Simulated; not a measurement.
## H: band edges, effective masses and transport

How do electrons and holes move in H? Find the band edges, their curvature and the transport coefficients against doping.

Method: DFT PBEsol, scalar-relativistic, plane waves, norm-conserving pseudopotentials.

### 1. Set-up

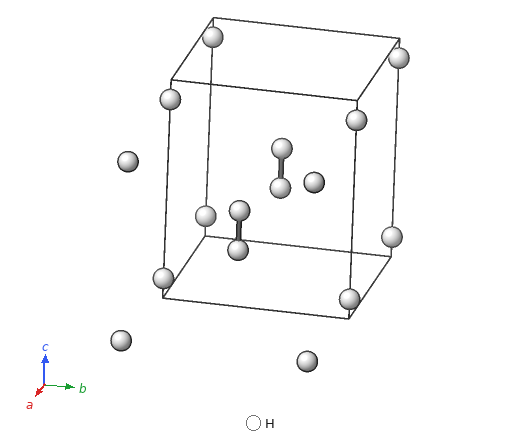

Start, viewed slightly off an axis; hydrogen white. 2×1×1 cells are drawn. This picture shows the conventional cell, with its axes. Bonds to atoms that aren't drawn are left out. Some periodic images of atoms are drawn too.

As a file:

```cif
data_structure
_symmetry_space_group_name_H-M 'I4/mmm'
_symmetry_Int_Tables_number 139
_cell_length_a 3.3831
_cell_length_b 3.3831
_cell_length_c 4.1169
_cell_angle_alpha 90.000
_cell_angle_beta 90.000
_cell_angle_gamma 90.000
_cell_volume 47.12
loop_
_atom_site_label
_atom_site_type_symbol
_atom_site_symmetry_multiplicity
_atom_site_Wyckoff_symbol
_atom_site_fract_x
_atom_site_fract_y
_atom_site_fract_z
_atom_site_occupancy
H1 H 4 e 0.00000 0.00000 0.90986 1
```

### 2. A first look on a coarse mesh

A coarse mesh with broad smearing shows cheaply whether there is a gap and how far the cell is from rest. The later settings follow from it.

input.yaml reads:

```yaml
crystal:
  lattice:
    - [-1.691534, 1.691534, 2.058474]
    - [1.691534, -1.691534, 2.058474]
    - [1.691534, 1.691534, -2.058474]
  atoms:
    - { symbol: H, position: [0.909862, 0.909862, 0.0] }
    - { symbol: H, position: [0.090138, 0.090138, 0.0] }
kpoints:
  mp_grid: { grid: [8, 8, 8] }
hamiltonian:
  xc: pbesol
  pseudopotentials: { kind: nc }
scf:
  occupations: { method: gaussian, width: 0.1 }
output:
  forces: true
  stress: true
  eigenvalues: true
```

On the command line:

```bash
dft run input.yaml --threads 4 --pin off --max-ram 9216MiB --backend cpu --events-out ev --progress --plain --runs-dir out
```

Numbers of over 12 decimals in the logs are rounded to 6 here.

The program printed:

```text
Engine: dft, x86_64-unknown-linux-gnu
Pseudopotentials: kind: nc
Pseudopotential: H, nc, valence charge 1, recommended cutoff 979.609905 eV (normal), H.nc.paw (PseudoDojo's, or run here from an input of PseudoDojo's)
Functional definition: PBEsol
  exchange = pbesol_x
  correlation = pbesol_c
Crystal: 2 atoms, lattice volume = 23.560 Å³
Basis set: ecut = 979.609905 eV, 1643 PW (Γ), exchange–correlation on 72×72×72 points (8 copies of the dense FFT grid, shifted against one another)
Bands: 5, of which v1, the nominal top of the filled ones, is band 1 counted from 1 (0 counted from 0)
Symmetry: 16 space group operations
Space group: I4/mmm (ITA 139), of the structure as read, at distance tolerance 2.9e-5 Å
k-points: 59 of 512
Non-local potential: H, projectors of the file, l = 0: 2, l = 1: 1
Initial density: superposition of atomic densities (chi_scale 0.1, normalization cell)
Initial wavefunctions: pseudopotential atomic-orbital guess
Functional: x = pbesol(κ = 0.804, μ = 0.123457), c = pbesol(β = 0.046)
SCF iter   1: F=—  HF=-31.788594 eV  |F-HF|=—  |Δ(HF+E_count)|=         —  Δρ=9.12e-2  dr2=1.48e0  ethr=3.10e-3  ⟨swp⟩=4.1  Hψ=2735  notcnv=0
preconditioner: auto → none  [insulator: Δε(μ)=10.310 eV  Ē_g=17.908 eV  σ=0.100 eV  W_gap=1.00  n_scr=0 (ndim 8)  ℏωp=10.8 eV  f_vac=0.000  D(μ)=0.00/eV (n_scr^D=0)  ε∞_Penn≈1.4]
SCF iter   2: F=—  HF=-31.304145 eV  |F-HF|=—  |Δ(HF+E_count)|=   4.84e-1  Δρ=3.36e-2  dr2=2.08e-1  ethr=3.10e-3  ⟨swp⟩=3.5  Hψ=1116  notcnv=0
SCF iter   3: F=—  HF=-31.226113 eV  |F-HF|=—  |Δ(HF+E_count)|=   7.80e-2  Δρ=1.25e-3  dr2=1.50e-4  ethr=3.10e-3  ⟨swp⟩=3.0  Hψ=664  notcnv=0
SCF iter   4: F=—  HF=-31.226183 eV  |F-HF|=—  |Δ(HF+E_count)|=   7.04e-5  Δρ=1.57e-4  dr2=6.63e-6  ethr=7.48e-6  ⟨swp⟩=2.0  Hψ=354  notcnv=0
SCF iter   5: F=—  HF=-31.226190 eV  |F-HF|=—  |Δ(HF+E_count)|=   6.46e-6  Δρ=1.38e-5  dr2=4.56e-8  ethr=5.00e-9  ⟨swp⟩=5.7  Hψ=1981  notcnv=0
SCF iter   6: F=-31.226190 eV  HF=-31.226190 eV  |F-HF|=9.00e-10  |Δ(HF+E_count)|=   9.71e-8  Δρ=1.15e-6  dr2=1.76e-10  ethr=2.28e-9  ⟨swp⟩=2.3  Hψ=870  notcnv=0
SCF 1 converged in 6 iterations: F = -31.226190 eV  dr2 = 1.76e-10
SCF converged after 6 iterations
Free energy (F): -31.226190 eV
Harris-Foulkes:  -31.226190 eV  (|F-HF|=9.00e-10)
Internal energy: -31.226190 eV  (E = F + TS)
E sigma→0 (E₀):  -31.226190 eV
Fermi energy:    -3.420328 eV
--- Per-component energies (eV) ---
  E_band       = -17.416703
  E_kinetic    = 29.944679
  E_local      = -39.010749  (includes V_loc(G=0)·N_el)
  E_nonlocal   = -5.293240
  E_hartree    = 10.266420
  E_xc         = -18.205110
  E_vxc        = -23.590221  (∫ρ·V_xc dr)
  E_ewald      = -8.928190
  E_smearing   = -0.000000  (= −TS)
  E_closure    = 0.000000  (closes the sum)
  Σ components = -31.226190   (vs F -31.226190, Δ=0.00e0)
--- Forces (eV/Å), atoms counted from 1 ---
  atom   1  H      0.00000000    -0.00000000    -0.56200282
  atom   2  H      0.00000000    -0.00000000     0.56200282
  max |Σ_I F_I| component: 1.11e-16 eV/Å
--- Stress (GPa, compression-positive) ---
        0.110210      -0.000000       0.000000
       -0.000000       0.110210       0.000000
       -0.000000       0.000000       2.997937
  P = ⅓ Tr σ = 1.0728 GPa (10.728 kbar)
--- Band table (eV; the first three rows and the last of 59) ---
  k-point 0: bands = ["-10.2215", "5.6777", "9.2397", "15.5674", "15.5674"]
  k-point 1: bands = ["-10.0007", "5.1505", "8.5701", "14.2466", "15.5521"]
  k-point 2: bands = ["-9.4153", "4.0714", "7.3808", "11.9921", "12.5319"]
  k-point 58: bands = ["-7.7966", "2.2157", "7.5598", "8.1776", "8.1776"]
```

It took 3.7 s on 4 threads of Intel Xeon at 2.50GHz (Skylake/Cascade Lake), shared host; peak memory 0.28 GiB.

In the SCF lines HF is the Harris–Foulkes energy and dr2 the Hartree energy of the density residual, in eV; the loop may stop once dr2 is under the threshold and the program's other checks hold. Hψ counts applications of the Hamiltonian.

Numbers from this step:

* free energy: -31.23 eV
* pressure: 1.073 GPa
* energy per atom: -15.61 eV
* volume per atom: 11.78 Å³/atom
* VBM k: -0.5, -0.5, -0.5
* CBM k: 0, -0.5, 0
* gap on the ground-state mesh: 8.754 eV
* direct gap on the ground-state mesh: 9.580 eV

Force by atom:

| atom | x (eV/Å) | y (eV/Å) | z (eV/Å) | size |
| --- | --- | --- | --- | --- |
| H1 | 0.000 | 0.000 | -0.562 | 0.562 |
| H2 | 0.000 | 0.000 | 0.562 | 0.562 |

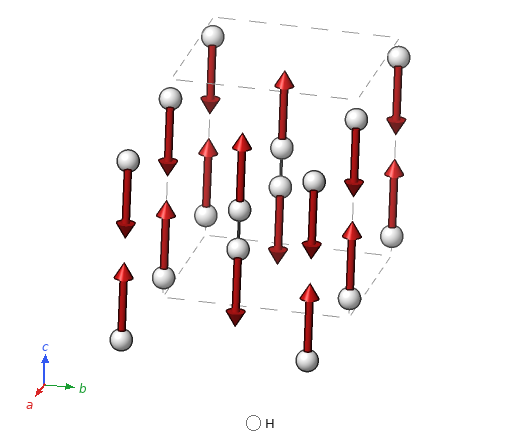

Force as arrows, the longest 0.562 eV/Å. Bonds to atoms that aren't drawn are left out. 2×1×1 conventional cells are drawn. Some periodic images of atoms are drawn too.

The cell starts compressed (1.1 GPa), and the mesh shows a gap of 8.75 eV.

### 3. Relaxing the structure

Gaps and masses hang on the geometry, which is therefore relaxed at this level first.

input.yaml, the sections that differ from step 2:

```yaml
kpoints:
  mp_grid: { grid: [10, 10, 10] }
scf:
  occupations: { method: gaussian, width: 0.02 }
relax:
  adjacent_minimum: "off"
  f_tol: 0.005
  max_steps: 80
  cell: { stress_tol: 0.05 }
# crystal, hamiltonian, output: as in step 2
```

The program printed:

```text
[...]
Crystal: 2 atoms, lattice volume = 23.560 Å³
Basis set: ecut = 979.609905 eV, 1643 PW (Γ), exchange–correlation on 72×72×72 points (8 copies of the dense FFT grid, shifted against one another)
Bands: 5, of which v1, the nominal top of the filled ones, is band 1 counted from 1 (0 counted from 0)
Symmetry: 16 space group operations
[...]
k-points: 102 of 1000
[...]
SCF iter   1: F=—  HF=-31.788594 eV  |F-HF|=—  |Δ(HF+E_count)|=         —  Δρ=9.12e-2  dr2=1.48e0  ethr=3.10e-3  ⟨swp⟩=4.6  Hψ=4973  notcnv=0
[...]
SCF iter   6: F=-31.226190 eV  HF=-31.226190 eV  |F-HF|=9.01e-10  |Δ(HF+E_count)|=   9.78e-8  Δρ=1.16e-6  dr2=1.79e-10  ethr=2.30e-9  ⟨swp⟩=2.3  Hψ=1479  notcnv=0
SCF 1 converged in 6 iterations: F = -31.226190 eV  dr2 = 1.79e-10
relax step   1: F+E_penalty+E_count = -31.22618956 eV  Δ(F+E_penalty+E_count) = +0.000e0 eV  max|allowed force component| = 5.620e-1 eV/Å  Δτ_max = 0.0000 Å  P = +1.073 GPa  Ω = 23.560 Å³  (6 SCF iters, dr2 threshold 1.00e-7 eV, accepted)
Crystal: 2 atoms, lattice volume = 23.722 Å³
Basis set: ecut = 979.609905 eV, 1659 PW (Γ), exchange–correlation on 72×72×72 points (8 copies of the dense FFT grid, shifted against one another)
[...]
iter 1 solved again at ethr=5.94e-5 eV; its pass at ethr=3.10e-3 eV (dr2=1.19e-3 eV) is discarded
[...]
SCF iter   4: F=-31.230743 eV  HF=-31.230743 eV  |F-HF|=3.52e-9  |Δ(HF+E_count)|=   1.82e-7  Δρ=1.38e-5  dr2=1.46e-8  ethr=1.00e-8  ⟨swp⟩=6.1  Hψ=2875  notcnv=0
SCF 2 converged in 4 iterations: F = -31.230743 eV  dr2 = 1.46e-8
relax step   2: F+E_penalty+E_count = -31.23074319 eV  Δ(F+E_penalty+E_count) = -4.554e-3 eV  max|allowed force component| = 4.561e-2 eV/Å  Δτ_max = 0.0063 Å  P = +0.192 GPa  Ω = 23.722 Å³  energy of the carried Pulay correction = -3.504e-5 eV  (4 SCF iters, dr2 threshold 2.00e-7 eV, accepted)
Crystal: 2 atoms, lattice volume = 23.888 Å³
Basis set: ecut = 979.609905 eV, 1667 PW (Γ), exchange–correlation on 72×72×72 points (8 copies of the dense FFT grid, shifted against one another)
[...]
SCF iter   3: F=-31.230859 eV  HF=-31.230859 eV  |F-HF|=9.14e-8  |Δ(HF+E_count)|=   1.86e-6  Δρ=2.72e-5  dr2=6.40e-8  ethr=1.00e-8  ⟨swp⟩=4.2  Hψ=3186  notcnv=0
SCF 3 converged in 3 iterations: F = -31.230859 eV  dr2 = 6.40e-8
relax step   3: F+E_penalty+E_count = -31.23085897 eV  Δ(F+E_penalty+E_count) = -1.158e-4 eV  max|allowed force component| = 6.511e-3 eV/Å  Δτ_max = 0.0004 Å  P = +0.093 GPa  Ω = 23.888 Å³  energy of the carried Pulay correction = -7.051e-5 eV  (3 SCF iters, dr2 threshold 2.00e-7 eV, accepted)
[... from here on, the SCF cycles and remarks between the steps are left out ...]
relax step   4: F+E_penalty+E_count = -31.23099789 eV  Δ(F+E_penalty+E_count) = -1.389e-4 eV  max|allowed force component| = 5.323e-2 eV/Å  Δτ_max = 0.0024 Å  P = -0.006 GPa  Ω = 24.327 Å³  energy of the carried Pulay correction = -1.633e-4 eV  (5 SCF iters, dr2 threshold 2.91e-8 eV, accepted)
relax step   5: F+E_penalty+E_count = -31.23115798 eV  Δ(F+E_penalty+E_count) = -1.601e-4 eV  max|allowed force component| = 7.482e-2 eV/Å  Δτ_max = 0.0066 Å  P = -0.084 GPa  Ω = 25.344 Å³  energy of the carried Pulay correction = -3.718e-4 eV  (5 SCF iters, dr2 threshold 1.77e-7 eV, accepted)
relax step   6: F+E_penalty+E_count = -31.23116351 eV  Δ(F+E_penalty+E_count) = -5.532e-6 eV  max|allowed force component| = 2.903e-2 eV/Å  Δτ_max = 0.0076 Å  P = -0.048 GPa  Ω = 26.389 Å³  energy of the carried Pulay correction = -5.772e-4 eV  (5 SCF iters, dr2 threshold 2.00e-7 eV, accepted)
relax step   7: F+E_penalty+E_count = -31.23115487 eV  Δ(F+E_penalty+E_count) = +8.636e-6 eV  max|allowed force component| = 6.596e-3 eV/Å  Δτ_max = 0.0013 Å  P = -0.018 GPa  Ω = 26.506 Å³  energy of the carried Pulay correction = -5.997e-4 eV  (3 SCF iters, dr2 threshold 5.27e-8 eV, accepted)
relax step   8: F+E_penalty+E_count = -31.23116895 eV  Δ(F+E_penalty+E_count) = -1.408e-5 eV  max|allowed force component| = 4.274e-3 eV/Å  Δτ_max = 0.0003 Å  P = -0.012 GPa  Ω = 26.470 Å³  energy of the carried Pulay correction = -5.928e-4 eV  (4 SCF iters, dr2 threshold 2.72e-9 eV, accepted)
relax step   9: F+E_penalty+E_count = -31.23124645 eV  Δ(F+E_penalty+E_count) = -7.750e-5 eV  max|allowed force component| = 2.352e-2 eV/Å  Δτ_max = 0.0055 Å  P = +0.038 GPa  Ω = 26.246 Å³  energy of the carried Pulay correction = -5.496e-4 eV  (6 SCF iters, accepted)
relax step  10: F+E_penalty+E_count = -31.23125765 eV  Δ(F+E_penalty+E_count) = -1.120e-5 eV  max|allowed force component| = 4.183e-3 eV/Å  Δτ_max = 0.0010 Å  P = +0.009 GPa  Ω = 26.224 Å³  energy of the carried Pulay correction = -5.454e-4 eV  (3 SCF iters, dr2 threshold 3.46e-8 eV, accepted)
relax step  11: F+E_penalty+E_count = -31.23125453 eV  Δ(F+E_penalty+E_count) = +3.120e-6 eV  max|allowed force component| = 1.438e-3 eV/Å  Δτ_max = 0.0005 Å  P = +0.004 GPa  Ω = 26.247 Å³  energy of the carried Pulay correction = -5.498e-4 eV  (6 SCF iters, accepted)
relax step  12: F+E_penalty+E_count = -31.23124650 eV  Δ(F+E_penalty+E_count) = +8.036e-6 eV  max|allowed force component| = 1.118e-4 eV/Å  Δτ_max = 0.0006 Å  P = +0.000 GPa  Ω = 26.291 Å³  energy of the carried Pulay correction = -5.584e-4 eV  (6 SCF iters, accepted)
[...]
SCF iter   4: F=-31.232056 eV  HF=-31.232056 eV  |F-HF|=3.90e-12  |Δ(HF+E_count)|=  5.61e-10  Δρ=7.33e-8  dr2=9.36e-13  ethr=1.00e-12  ⟨swp⟩=6.2  Hψ=1480  notcnv=0
SCF 13 converged in 4 iterations: F = -31.232056 eV  dr2 = 9.36e-13
relax step  13: F+E_penalty+E_count = -31.23205572 eV  Δ(F+E_penalty+E_count) = -8.092e-4 eV  max|allowed force component| = 7.411e-4 eV/Å  Δτ_max = 0.0000 Å  P = +0.034 GPa  Ω = 26.291 Å³  stress off target by 3.72e-2 GPa  SCF on the basis re-selected at this cell (its energy is not comparable with the rows above)  (4 SCF iters)
basis re-selected at this cell: Δ(F+E_penalty+E_count) = -8.092e-4 eV, ΔP = +0.034 GPa vs the last step (what re-selecting the basis moved, of the pressure what is left beyond the Pulay correction that the steps carried, after the strain that the cell walked since its last selection, with what the two solves' SCF thresholds leave and, on support functions, any second-order correction that the steps lacked; it is no m [...]
SCF converged after 4 iterations
Free energy (F): -31.232056 eV
[...]
Internal energy: -31.232056 eV  (E = F + TS)
E sigma→0 (E₀):  -31.232056 eV
Fermi energy:    -3.624511 eV
[...]
--- Forces (eV/Å), atoms counted from 1 ---
  atom   1  H     -0.00000000    -0.00000000    -0.00074109
  atom   2  H      0.00000000    -0.00000000     0.00074109
  max |Σ_I F_I| component: 2.82e-18 eV/Å
--- Stress (GPa, compression-positive) ---
        0.032549      -0.000000      -0.000000
       -0.000000       0.032549       0.000000
       -0.000000       0.000000       0.037241
  P = ⅓ Tr σ = 0.0341 GPa (0.341 kbar)
--- Band table (eV; the first three rows and the last of 102) ---
[...]
--- Relaxed structure (12 steps of the walk, 12 accepted, 1 SCFs on fresh bases) ---
  F+E_penalty+E_count = -31.23205572 eV   max|allowed force component| = 7.411e-4 eV/Å   (the final SCF, on the basis selected at the relaxed cell)
  cell:  # Å, volume = 26.2913 Å³
    - [-1.724741, 1.724741, 2.209554]
    - [1.724741, -1.724741, 2.209554]
    - [1.724741, 1.724741, -2.209554]
  atoms:
    - { symbol: H, position: [0.914202, 0.914202, 0] }
    - { symbol: H, position: [0.085798, 0.085798, 0] }
```

It took 68 s on 4 threads; peak memory 0.37 GiB; 76 s of CPU time.

Relaxation path:

| step | energy less that of the first step (eV) | largest force component (eV/Å) | pressure (GPa) | volume (Å³) |
| --- | --- | --- | --- | --- |
| 1 | 0.0000 | 0.5620 | 1.07 | 23.56 |
| 2 | -0.0046 | 0.0456 | 0.19 | 23.72 |
| 3 | -0.0047 | 0.0065 | 0.09 | 23.89 |
| 4 | -0.0048 | 0.0532 | -0.01 | 24.33 |
| 5 | -0.0050 | 0.0748 | -0.08 | 25.34 |
| 6 | -0.0050 | 0.0290 | -0.05 | 26.39 |
| 7 | -0.0050 | 0.0066 | -0.02 | 26.51 |
| 8 | -0.0050 | 0.0043 | -0.01 | 26.47 |
| 9 | -0.0051 | 0.0235 | 0.04 | 26.25 |
| 10 | -0.0051 | 0.0042 | 0.01 | 26.22 |
| 11 | -0.0051 | 0.0014 | 0.00 | 26.25 |
| 12 | -0.0051 | 0.0001 | 0.00 | 26.29 |
| 13* | -0.0059 | 0.0007 | 0.03 | 26.29 |

Relaxation steps marked * repeat the geometry before them on a plane-wave basis chosen anew for their cell, so energy and pressure can jump there.

Forces are held to the 16 operations that the run works with; a distortion that breaks them can't arise in this run.

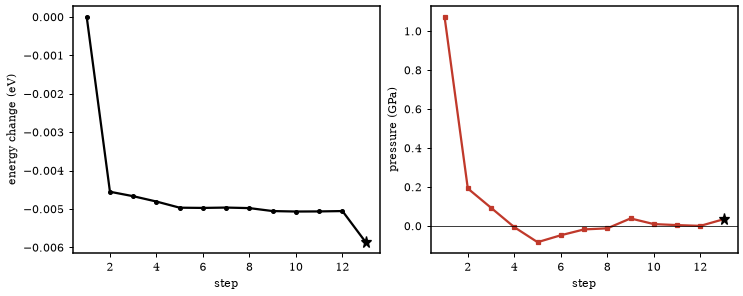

Energy and pressure along the relaxation. Stars mark steps on a basis chosen anew.

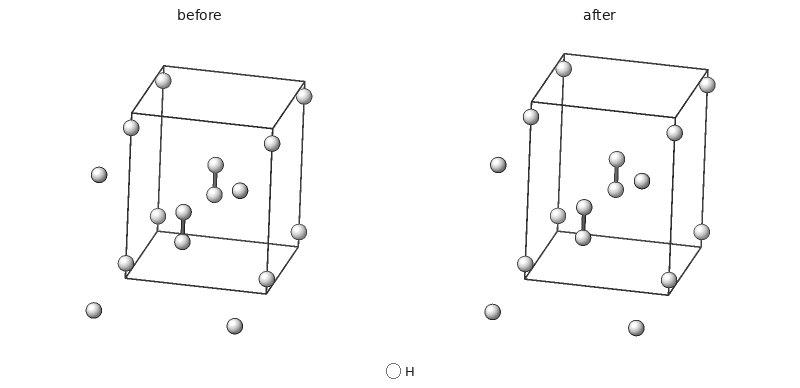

Before and after, at one scale. Bonds to atoms that aren't drawn are left out.

| conventional cell, symmetrised | before | after | change |
| --- | --- | --- | --- |
| a (Å) | 3.383 | 3.449 | +2.0 % |
| b (Å) | 3.383 | 3.449 | +2.0 % |
| c (Å) | 4.117 | 4.419 | +7.3 % |
| volume (Å³/atom) | 11.78 | 13.15 | +11.6 % |

The atoms that moved most (Å, as changes of fractional coordinates times the final cell):

| atom | dx | dy | dz | length |
| --- | --- | --- | --- | --- |
| H1 | 0.000 | 0.000 | 0.019 | 0.019 |
| H2 | 0.000 | 0.000 | -0.019 | 0.019 |

Final coordinates:

```xyz
2
Lattice="-1.7247 1.7247 2.2096 1.7247 -1.7247 2.2096 1.7247 1.7247 -2.2096" Properties=species:S:1:pos:R:3 pbc="T T T"
H     0.0000    0.0000    4.0400
H     0.0000    0.0000    0.3792
```

Numbers from this step:

```
pressure                            : 0.03411 GPa
energy per atom                     : -15.62 eV
volume per atom                     : 13.15 Å³/atom
gap on the ground-state mesh        : 8.883 eV
direct gap on the ground-state mesh : 9.535 eV
```

The relaxation ends with a largest force component of 7.4e-4 eV/Å and a pressure of 0.03 GPa.

### 4. Relaxing the structure

This relaxation starts from the cell in which the run before ended, with a plane-wave basis chosen for that cell.

input.yaml, the sections that differ from step 3:

```yaml
crystal:
  lattice:
    - [-1.7247414936, 1.7247414936, 2.2095544815]
    - [1.7247414936, -1.7247414936, 2.2095544815]
    - [1.7247414936, 1.7247414936, -2.2095544815]
  atoms:
    - { symbol: H, position: [0.9142020528, 0.9142020528, 0.0] }
    - { symbol: H, position: [0.0857979472, 0.0857979472, 0.0] }
# kpoints, hamiltonian, scf, output, relax: as in step 3
```

The program printed:

```text
[...]
Crystal: 2 atoms, lattice volume = 26.291 Å³
Basis set: ecut = 979.609905 eV, 1819 PW (Γ), exchange–correlation on 72×72×72 points (8 copies of the dense FFT grid, shifted against one another)
Bands: 5, of which v1, the nominal top of the filled ones, is band 1 counted from 1 (0 counted from 0)
Symmetry: 16 space group operations
[...]
k-points: 102 of 1000
[...]
--- Relaxed structure (1 steps of the walk, 1 accepted, 1 SCFs on fresh bases) ---
[...]
cell:  # Å, volume = 26.2913 Å³
    - [-1.7247414936, 1.7247414936, 2.2095544815]
    - [1.7247414936, -1.7247414936, 2.2095544815]
    - [1.7247414936, 1.7247414936, -2.2095544815]
  atoms:
    - { symbol: H, position: [0.9142020528, 0.9142020528, 0.0] }
    - { symbol: H, position: [0.0857979472, 0.0857979472, 0.0] }
[key lines of the parts left out:]
SCF converged after 3 iterations
Free energy (F): -31.232056 eV
Fermi energy:    -3.624514 eV
P = ⅓ Tr σ = 0.0341 GPa (0.341 kbar)
```

It took 14 s on 4 threads; peak memory 0.36 GiB; 14 s of CPU time.

Little changed from the start: no atom moved by 0.005 Å and no cell edge by 0.1 %.

Numbers from this step:

```
pressure : 0.03413 GPa
```

(Part 1 of 3 ends here.)

[Launcher and loader lines and one remark on files are left out of these logs.]

[Logs are printed without paths, hosts, clocks, repeated set-up lines and the standing remarks that a program may print on its own settings, such as how far it seeks lower states.]

[Hosts, paths, dates, database ids (printed as entryN), source tags and the programs' standing remarks are cut or masked in the printed files.]
